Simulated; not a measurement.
# Br_i (4-fold void) in CsBr (Pm-3m), charge −1, part 2 of 2

Wanted: the geometry of Br_i (4-fold void) at charge −1 in CsBr (Pm-3m), and the states that it brings. We take a cell of 54 host atoms with 1 Br put in.

Plane-wave PAW DFT, PBEsol; relaxation and single points of a defect supercell at fixed charge in a uniform background.

So far: Starting point; Relaxation, PBEsol.

### Step 3. Levels and charges at this geometry

Level of this step: plane-wave PAW DFT, PBEsol; single point of a charged defect supercell on the structure relaxed with PBEsol; PAW set soft_1.

The relaxed structure is kept and the sampling changed to a 2×2×2 shifted mesh. This run also reports how far each state near the gap is spread.

The sampling is now a 2×2×2 shifted mesh.

Contents of qm1.point/input.yaml:

```yaml
crystal:
  checkpoint: "../qm1.relax.run"
  host: checkpoint
total_charge: -1
basis:
  ecutwfc: 420
  xc_grid: 2
hamiltonian:
  xc: pbesol
  pseudopotentials: { kind: paw, paw: { folder: soft_1 }, xc_functional: pbe }
kpoints:
  mp_grid: { grid: [2, 2, 2], shift: [0.5, 0.5, 0.5] }
scf:
  occupations: { method: fermi_dirac, width: 0.01 }
  max_iter: 100
output:
  forces: true
  eigenvalues: true
  charged_corrections:
    epsilon: 2.98
    static_epsilon: 12.13
    defect_position: [0.666667, 0.166667, 0.75]
  eigenstates: { localisation: true }
  populations: true
  band_densities: [{ bands: [v1, v1] }, { bands: [c1, c1] }]
  write_density: true
  write_potential: true
  volumetric_format: npy
checkpoint:
  read: "../qm1.relax.run"
  write: "../qm1.point.run"
  compress: false
  write_wavefunctions: false
  write_every: 100000
```

Command:

```
dft run input.yaml --threads 8 --pin off --max-ram 15073MiB --backend cpu --events-out ev --progress --plain --runs-dir out
```

Numbers of over 12 decimals in the logs are rounded to 6 here.

The program printed:

```text
[...]
crystal.checkpoint: the structure is that of <dir>, a `relax` run, at its step 9: its result, under pbesol at a charge of -1 e; 55 atoms read, 0 with a starting moment; crystal.structure_sha256 for this input is
[...]
Crystal: 55 atoms, lattice volume = 2061.928 Å³
Basis set: ecut = 420 eV, 40339 PW (Γ), exchange–correlation on 180×180×180 points (8 copies of the dense FFT grid, shifted against one another)
Bands: 275, of which v1, the nominal top of the filled ones, is band 220 counted from 1 (219 counted from 0)
Symmetry: 1 space group operations
[...]
k-points: 4 of 8 (time reversal used)
[...]
iter 1 solved again at ethr=3.18e-7 eV; its pass at ethr=3.10e-3 eV (dr2=1.40e-3 eV) is discarded
[...]
SCF iter   3: F=-227531.244162 eV  HF=-227531.244162 eV  |F-HF|=3.43e-9  |Δ(HF+E_count)|=   7.13e-8  Δρ=7.18e-7  dr2=1.48e-8  ethr=2.27e-11  ⟨swp⟩=10.8  Hψ=8646  notcnv=0
SCF 1 converged in 3 iterations: F = -227531.244162 eV  dr2 = 1.48e-8
[...]
SCF converged after 3 iterations
Free energy (F): -227531.244162 eV
[...]
Internal energy: -227531.244162 eV  (E = F + TS)
E sigma→0 (E₀):  -227531.244162 eV
Fermi energy:    6.678502 eV
[...]
--- Forces (eV/Å), atoms counted from 1 ---
  atom   1  Cs     0.00016004    -0.00042486     0.00038340
  atom   2  Br     0.00040020     0.00022368     0.00024399
  [... 8 atoms left out ...]
  atom  11  Cs    -0.00124764     0.00062858     0.00045817
  [... 10 atoms left out ...]
  atom  22  Br     0.00143653     0.00034780     0.00038631
  [... 1 atom left out ...]
  atom  24  Br     0.00350097     0.00219430    -0.00227279
  [... 12 atoms left out ...]
  atom  37  Cs     0.00046368     0.00128175     0.00031580
  [... 2 atoms left out ...]
  atom  40  Br    -0.00178000     0.00043048     0.00105940
  atom  41  Cs    -0.00152049    -0.00287712    -0.00135342
  atom  42  Br     0.00087714     0.00179258     0.00258658
  atom  43  Cs     0.00056620    -0.00241792     0.00009163
  [... 3 atoms left out ...]
  atom  47  Cs    -0.00129133     0.00061860    -0.00121087
  [... 7 atoms left out ...]
  atom  55  Br     0.00224355    -0.00197707    -0.00025719
  max |Σ_I F_I| component: 8.86e-6 eV/Å
--- Charged-cell corrections in eV (Makov–Payne, q = -1.000 e, ε = 2.980 of the electrons, 12.130 with the ions) ---
[...]
E_corr1          = +0.538583  (monopole, q²α_M/2εL)
  F Makov-Payne    = n/a  (the rows are of the electrons' constant alone; dft place-levels tells what screens the charge)
[...]
--- Band table (eV) ---
[...]
[... further k-points left out ...]
--- Löwdin populations: 55 sites ---
  site symbol       q [e]
     0     Cs      8.2463
     1     Br      7.6665
  [... 8 atoms left out ...]
    10     Cs      8.2452
  [... 10 atoms left out ...]
    21     Br      7.6650
  [... 1 atom left out ...]
    23     Br      7.6706
  [... 12 atoms left out ...]
    36     Cs      8.2454
  [... 2 atoms left out ...]
    39     Br      7.6650
    40     Cs      8.2398
    41     Br      7.6710
    42     Cs      8.2453
  [... 3 atoms left out ...]
    46     Cs      8.2396
  [... 7 atoms left out ...]
    54     Br      7.6809
  spilling = 0.005900 (of n_electrons = 440.000000)
--- Band densities, each state counted as filled ---
  window                                       electrons  max residual (eV)  cut levels
  bands: [v1, v1]                               2.000000             1.1e-9           0
  bands: [c1, c1]                               2.000000             2.2e-4           0
```

Run time: 94 s. Hardware: 8 threads of Arm Neoverse V2, shared host; peak memory 9 GiB; 12 min of CPU time.

Under PBEsol at a 2×2×2 shifted mesh the largest force component on this structure is 0.00 eV/Å.

States next to the filling edge at the first k-point, on the run's own zero (eigenstates.tsv). The participation number counts the atoms that a state is spread over, of 55; bands count from 0.

```tsv
spin	band	energy (eV)	occupation	participation	largest share on	share
both	214	3.462	2.00	4.2	Br42	0.35
both	215	3.643	2.00	5.2	Br42	0.32
both	216	3.824	2.00	2.7	Br55	0.59
both	217	3.840	2.00	6.4	Br24	0.23
both	218	4.415	2.00	4.6	Br55	0.33
both	219	5.010	2.00	3.5	Br55	0.44
both	220	8.347	0.00	53.0	Cs39	0.02
both	221	8.427	0.00	36.3	Cs51	0.06
both	222	8.458	0.00	44.1	Cs33	0.04
both	223	8.730	0.00	36.4	Cs53	0.05
both	224	8.763	0.00	38.7	Cs49	0.06
```

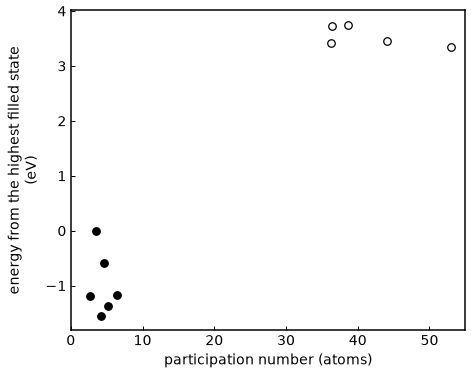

States next to the filling edge at the first k-point: energy against spread. Filled marks are occupied, open marks empty.

Under PBEsol at the first k-point of a 2×2×2 shifted mesh, the highest filled state is spread over 3 of 55 atoms, and the lowest empty one, 3.34 eV above it, is spread over 53 of 55 atoms.

Löwdin populations of the atoms near the centre, and their excess over far atoms of the same element, which can also hold differences between inequivalent host sites (the log counts sites from 0):

```tsv
atom	distance from the centre (Å)	electrons	excess
Br55	0.14	7.681	0.012
Cs41	2.99	8.240	-0.009
Cs47	3.02	8.240	-0.009
Br24	3.26	7.671	0.001
Br42	3.30	7.671	0.002
Cs37	3.54	8.245	-0.003
Cs43	3.55	8.245	-0.003
Br40	3.91	7.665	-0.004
```

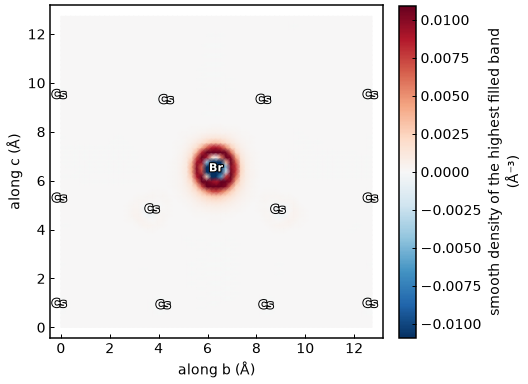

Smooth density of the highest filled band in the bc plane at fractional x = 0.667, through the centre, with atoms of Cs and Br within 0.45 Å of it.

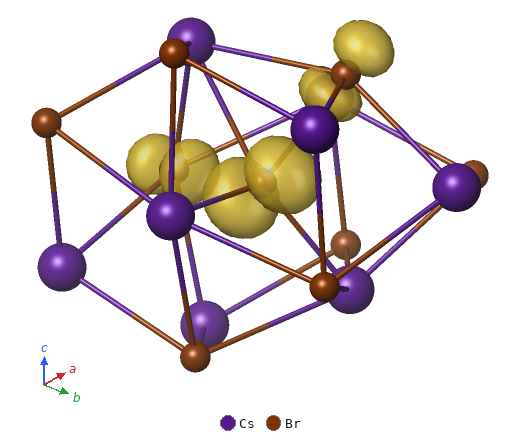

Surfaces of smooth density of the highest filled band = ±0.058 Å⁻³, which hold about 50 % of the integral of its size. The two colours are the two signs. Atoms within 5.5 Å of the centre are drawn.

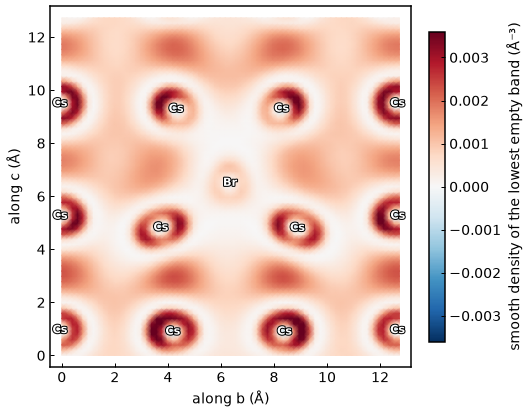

Smooth density of the lowest empty band in the bc plane at fractional x = 0.667, through the centre, with atoms of Cs and Br within 0.45 Å of it.

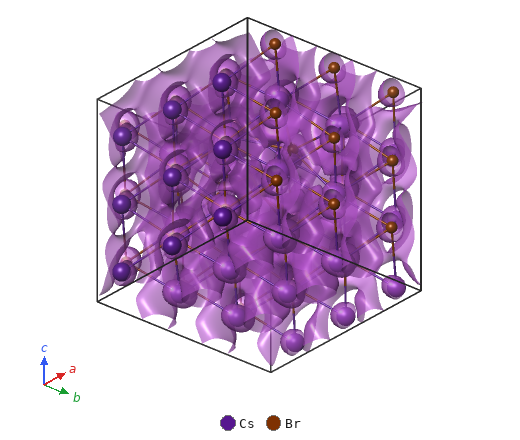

Surface of smooth density of the lowest empty band = 0.0014 Å⁻³, which holds about 50 % of the integral of its size.

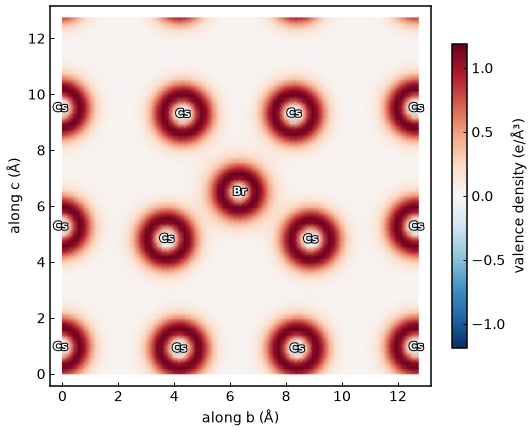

Valence density in the bc plane at fractional x = 0.667, through the centre, with atoms of Cs and Br within 0.45 Å of it. It is the smooth field of the valence electrons, not physical close to the nuclei.

From the caveats of place-levels on the PBEsol run of this state at a 2×2×2 shifted mesh, each cut to its opening words:

- charge −1: it parts from the run at its places by a charge that spreads by about 3.3 Å along one vector (2.2 Å or more is wide), by its potential at epsilon 2.98, taken [...]
- charge −1: its displacements don't fall off away from the defect: farther atoms stand 0.082 Å off the host's places

### Step 4. Results

- charge: −1
- total moment: none, the run has no spin polarisation
- energy gained in the first finished relaxation of this state as set up: 9.17 eV, from the start as set up
- largest displacement from the places given at the start: 0.95 Å
- neighbours of Br55: Cs 3.08, Cs 3.08, Br 3.21, Br 3.23, Cs 3.42, Cs 3.44 Å
- highest filled state at the first k-point: spread over 3 of 55 atoms
- lowest empty state at the first k-point: 3.34 eV above it, spread over 53 of 55 atoms

At charge −1 the cell relaxes by 9.17 eV from its start (a figure that depends in part on that start) in its first finished relaxation; after the last one (PBEsol) atoms stand up to 0.95 Å from the places given at the start; at the first k-point the highest filled state is spread over 3 of 55 atoms and the lowest empty one lies 3.34 eV above it. place-levels (PBEsol) holds charge −1 at 0 μB, and puts (0/−1) at 2.10 eV above the valence top, with a gap of 4.45 eV. The energy fell by 9.168 eV from the randomly displaced start; against the sites as typed, Br42 ends farthest off, by 0.95 Å, once the mean shift is taken out. Against a neutral run at the same places, place-levels reads the difference in charge as wide (3.28 Å where it is widest against the cell, wide from 2.20 Å); the carrier so read can be that of either run. What this leaves open: PBEsol makes the gap too small and tends to spread out bound carriers; spin–orbit coupling, which can matter with heavy atoms, is left out.

[Logs are printed without paths, hosts, clocks, repeated set-up lines and the standing remarks that a program may print on its own settings, such as how far it seeks lower states.]

[Hosts, paths, dates, database ids (printed as entryN), source tags and the programs' standing remarks are cut or masked in the printed files.]

[A defect's name tells the site on which it was built; relaxed atoms can leave that site.]

[For some hosts the program warned that the k-mesh of the response run may be too coarse for force constants and the static dielectric constant; such warnings are not shown here.]
